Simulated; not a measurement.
# BaCoSO: crystal structure

BaCoSO, orthorhombic, space group Cmcm (No. 63), with a = 3.805 Å, b = 12.115 Å and c = 5.948 Å. This is the relaxed structure, by LDA.

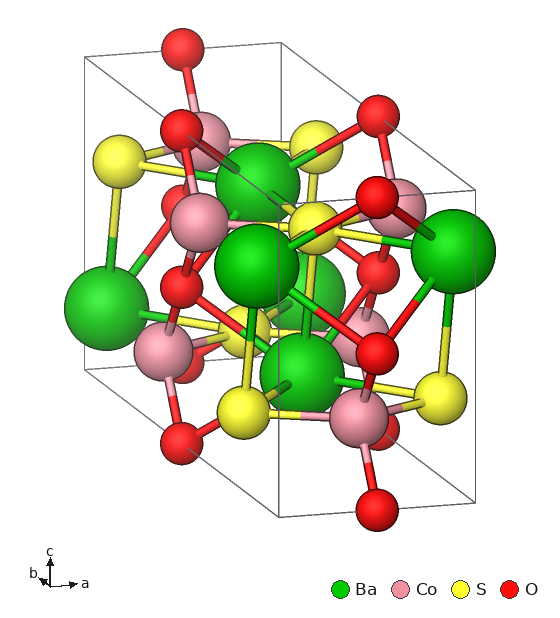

An atom on a face belongs half to this cell, one on an edge a quarter and one at a corner an eighth, since the neighbouring cells share it. That gives:

| element | place | drawn | share of each | atoms |
| --- | --- | --- | --- | --- |
| Ba | on a face | 4 | 1/2 | 2 |
| Ba | inside | 2 | 1 | 2 |
| Co | on a face | 4 | 1/2 | 2 |
| Co | inside | 2 | 1 | 2 |
| S | on a face | 4 | 1/2 | 2 |
| S | inside | 2 | 1 | 2 |
| O | on an edge | 8 | 1/4 | 2 |
| O | on a face | 4 | 1/2 | 2 |

So the cell holds 4 Ba, 4 Co, 4 S and 4 O, which is four formula units of BaCoSO.

Its volume is 274.19 Å³ and the atoms in it weigh 977.28 u, so the density is 977.28 × 1.6605 / 274.19 = 5.92 g/cm³.

The run (cell relaxation, LDA, spin-polarised, BaCoSO, 8 atoms, k-mesh 8×8×6, cutoff 420 eV) took 5.6 min on 8 threads of Arm Neoverse V2, shared host.
